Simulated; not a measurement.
# Phonon dispersion of Na

Na in the cubic space group Pm3̄m, with a = 3.388 Å. The plot shows phonons computed with PBEsol from force constants that density-functional perturbation theory gave on 4 × 4 × 4 wavevectors, at the computed lattice constants.

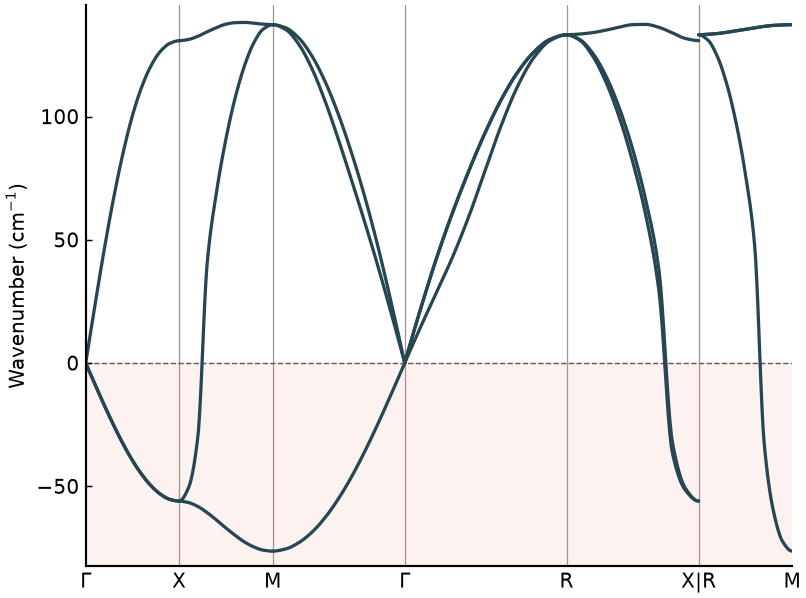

What lies below zero in the plot are imaginary frequencies. Two branches dip below zero; the softest mode has 76.3i cm⁻¹, at M. A static lattice of this kind isn't a minimum of the energy with PBEsol: displacing the atoms along the softest mode lowers it. Interpolated over the whole Brillouin zone, roughly 23 % of the modes are imaginary.

This is not the usual form of Na, which has the space group Im3̄m.

Measured cost: 46 s on 4 threads of Arm Neoverse V1, shared host (DFPT phonons, PBEsol, Na, 1 atom, k-mesh 12×12×12, cutoff 420 eV, q-mesh 4×4×4).
